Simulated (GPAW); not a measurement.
# Local fields in the dielectric function of BaTiO3 (Pm-3m), part 2 of 2

Aim: the dielectric function of BaTiO3 (Pm-3m), with and without local fields.

GPAW 26.7.0; PBE and many-body steps on it, plane waves.

So far. Step 4 (ALDA response): The static value is 6.19. Step 5 (RPA response, local-field cutoff (8×8×8 mesh, 85 bands …): The static value is 6.36.

### 6. RPA response, fewer bands (8×8×8 mesh, 25 bands, screening to 50 eV, broadening 0.2 eV)

Level of this step: linear response, RPA, on PBE, plane waves, PAW (GPAW).

The input, run.py:

```python
import json
import numpy as np
from gpaw.mpi import world
from gpaw.response.df import DielectricFunction

df = DielectricFunction('full.gpw',
    ecut=50,
    nbands=25,
    eta=0.2,
    frequencies={'type': 'nonlinear', 'domega0': 0.05, 'omega2': 10.0},
    intraband=False,
    txt='df.txt')
res = {'optical': {}, 'eels': []}
for d in 'x':
    y0, y = df.get_dielectric_function(direction=d, xc='RPA', filename=None)
    res['optical'][d] = [y0.real, y0.imag, y.real, y.imag]
res['w'] = df.get_frequencies()
for q_c in []:
    res['eels'].append(df.get_eels_spectrum(q_c=q_c, xc='RPA', filename=None))

if world.rank == 0:
    with open('result.json', 'w') as f:
        json.dump(res, f, default=lambda x: x.tolist())
```

Started as:

```bash
$ mpirun -n 4 gpaw python run.py
```

Numbers of over 12 decimals in the logs are rounded to 6 here.

Log:

```text
Using integrator: PointIntegrator
NonLinearFrequencyDescriptor(from 0.000 to 64.273 eV, 352 points)
Nonperiodic BCs:  [False False False]
Using integrator: PointIntegrator
NonLinearFrequencyDescriptor(from 0.000 to 64.273 eV, 352 points)
Nonperiodic BCs:  [False False False]

Calculating chi0 body with:
    Ground state adapter containing:
    Number of spins: 1
    Number of kpoints: 512
    Number of irreducible kpoints: 35
    Number of completely occupied states: 20
    Number of partially occupied states: 20
    Occupied states memory: 4.21875 M / cpu

[...]
Ground state adapter containing:
    Number of spins: 1
    Number of kpoints: 512
    Number of irreducible kpoints: 35
    Number of completely occupied states: 20
    Number of partially occupied states: 20
    Occupied states memory: 4.21875 M / cpu

    Linear response parametrization:
    Number of frequency points: 352
    Planewave cutoff: 50.0
    Number of bands: 25
    Number of planewaves: 57
    Broadening (eta): 0.2
Integrating chi0 head and wings.

Symmetries of q_c:
    Direct symmetries (Uq -> q): 48
    Indirect symmetries (TUq -> q): 0
In total 48 allowed symmetries.

  [... matrices ...]
35 groups of equivalent kpoints. 93.1640625% reduction.

Integral kind: spectral function wings
```

The job ended after 4.5 s (4 MPI ranks of Intel Xeon 6975P-C (Granite Rapids), shared host; peak memory 1.4 GiB).

Numbers from this step:

```
ε at zero frequency           : 4.360
the same without local fields : 4.439
```

### 7. RPA response, scissors (8×8×8 mesh, 85 bands, screening to 50 eV, broadening 0.2 eV)

Changes to run.py since step 6:

```diff
@@ -7,3 +7,3 @@
     ecut=50,
-    nbands=25,
+    nbands=85,
     eta=0.2,
@@ -11,2 +11,3 @@
     intraband=False,
+    eshift=1.5,
     txt='df.txt')
```

Started as:

```bash
$ mpirun -n 4 gpaw python run.py
```

Log:

```text
Using integrator: PointIntegrator
NonLinearFrequencyDescriptor(from 0.000 to 108.559 eV, 396 points)
Nonperiodic BCs:  [False False False]
Using integrator: PointIntegrator
NonLinearFrequencyDescriptor(from 0.000 to 108.559 eV, 396 points)
Nonperiodic BCs:  [False False False]

Calculating chi0 body with:
    Ground state adapter containing:
    Number of spins: 1
    Number of kpoints: 512
    Number of irreducible kpoints: 35
    Number of completely occupied states: 20
    Number of partially occupied states: 20
    Occupied states memory: 4.21875 M / cpu

[...]
Ground state adapter containing:
    Number of spins: 1
    Number of kpoints: 512
    Number of irreducible kpoints: 35
    Number of completely occupied states: 20
    Number of partially occupied states: 20
    Occupied states memory: 4.21875 M / cpu

    Linear response parametrization:
    Number of frequency points: 396
    Planewave cutoff: 50.0
    Number of bands: 85
    Number of planewaves: 57
    Broadening (eta): 0.2
Integrating chi0 head and wings.

Symmetries of q_c:
    Direct symmetries (Uq -> q): 48
    Indirect symmetries (TUq -> q): 0
In total 48 allowed symmetries.

  [... matrices ...]
35 groups of equivalent kpoints. 93.1640625% reduction.

Integral kind: spectral function wings
```

It took 7.3 s on 4 MPI ranks; peak memory 1.5 GiB; 28 s of CPU time.

This step gave:

| Item | Value |
| --- | --- |
| ε at zero frequency | 5.063 |
| the same without local fields | 5.271 |

The static value is 5.06.

The ε₂ has structure finer than the step of the table below, so its rows give means over 2 eV, whole bins alone (the curve runs from 0 to 39.8 eV). Peaks (eV: height): xx, no local fields 5.6: 6.94, 10.4: 4.62, 19.8: 4.56, 37.8: 1.23; xx, local fields 5.6: 6.81, 8.6: 4.44, 23.0: 3.22.

RPA, broadening 0.2 eV. Table of ε₂ by photon energy; means over each step:

```
photon energy (eV)  xx, no local fields  xx, local fields
                 2                0.118             0.112
                 4                 2.30              2.15
                 6                 4.91              4.92
                 8                 3.46              3.59
                10                 4.21              4.06
                12                 3.45              3.17
                14                 1.44              1.37
                16                 1.09             0.944
                18                 2.27              1.30
                20                 3.98              1.53
                22                 1.80              2.30
                24                0.975              2.09
                26                0.540             0.776
                28                0.368             0.552
                30                0.360             0.527
                32                0.323             0.410
                34                0.339             0.343
                36                0.469             0.282
                38                0.971             0.296
```

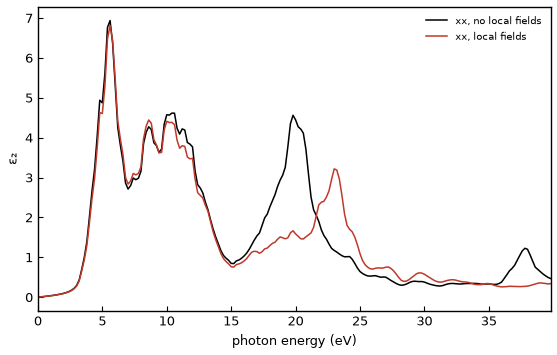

ε₂ against photon energy.

### 8. RPA response, unknown integration mode (8×8×8 mesh, 85 bands, screening to 30 eV, broadening 0.2 eV)

Changes to run.py since step 7:

```diff
@@ -6,3 +6,3 @@
 df = DielectricFunction('full.gpw',
-    ecut=50,
+    ecut=30,
     nbands=85,
@@ -11,3 +11,3 @@
     intraband=False,
-    eshift=1.5,
+    integrationmode='gaussian',
     txt='df.txt')
```

Started as:

```bash
$ mpirun -n 4 gpaw python run.py
```

Log:

```text

--- the script ended with ---
ValueError: Integration mode "gaussian" not implemented.
```

Run time: 13 s. Hardware: 4 MPI ranks; peak memory 0.63 GiB.

The run stopped with an error after 13 s.

The program's words: ValueError: Integration mode "gaussian" not implemented.

The fault put into this input: unknown integration mode.

### 9. The runs together

Times are wall times on 4 MPI ranks of Intel Xeon 6975P-C (Granite Rapids), shared host, good to a factor of about two.

```
                                                                                           run  ε(0)  without local fields   time
                                                                                  RPA response  6.11                  6.38   28 s
                                                                                 ALDA response  6.19                  6.38   12 s
RPA response, local-field cutoff (8×8×8 mesh, 85 bands, screening to 15 eV, broadening 0.2 eV)  6.36                  6.38  9.5 s
       RPA response, fewer bands (8×8×8 mesh, 25 bands, screening to 50 eV, broadening 0.2 eV)  4.36                  4.44  4.5 s
          RPA response, scissors (8×8×8 mesh, 85 bands, screening to 50 eV, broadening 0.2 eV)  5.06                  5.27  7.3 s
```

### 10. What came out

- RPA response: ε(0) 6.11
- ALDA response: ε(0) 6.19
- RPA response, local-field cutoff (8×8×8 mesh, 85 bands, screening to 15 eV, broadening 0.2 eV): ε(0) 6.36
- RPA response, fewer bands (8×8×8 mesh, 25 bands, screening to 50 eV, broadening 0.2 eV): ε(0) 4.36
- RPA response, scissors (8×8×8 mesh, 85 bands, screening to 50 eV, broadening 0.2 eV): ε(0) 5.06

**Reading.** In the optical limit the electronic ε(0) is 6.11, against 6.38 without local fields. ALDA response: ε(0) = 6.19. RPA response, local-field cutoff (8×8×8 mesh, 85 bands, screening to 15 eV, broadening 0.2 eV): ε(0) = 6.36. RPA response, fewer bands (8×8×8 mesh, 25 bands, screening to 50 eV, broadening 0.2 eV): ε(0) = 4.36. RPA response, scissors (8×8×8 mesh, 85 bands, screening to 50 eV, broadening 0.2 eV): ε(0) = 5.06. ε(0) converges slowly with a Γ-centred mesh, and this one is not shown settled. Unless a shift is named, the levels are those of the density functional, and only a kernel with a long-range part can bind an exciton.

[Paths, hosts, dates, memory and timing lines, banners, echoed tables and standing remarks are left out of the program output.]

[Logs are printed without paths, hosts, clocks, repeated set-up lines and the standing remarks that a program may print on its own settings, such as how far it seeks lower states.]

[Runs of the session that timed out or met a known fault of the program may be left out.]

[Hosts, paths, dates, database ids (printed as entryN), source tags and the programs' standing remarks are cut or masked in the printed files.]
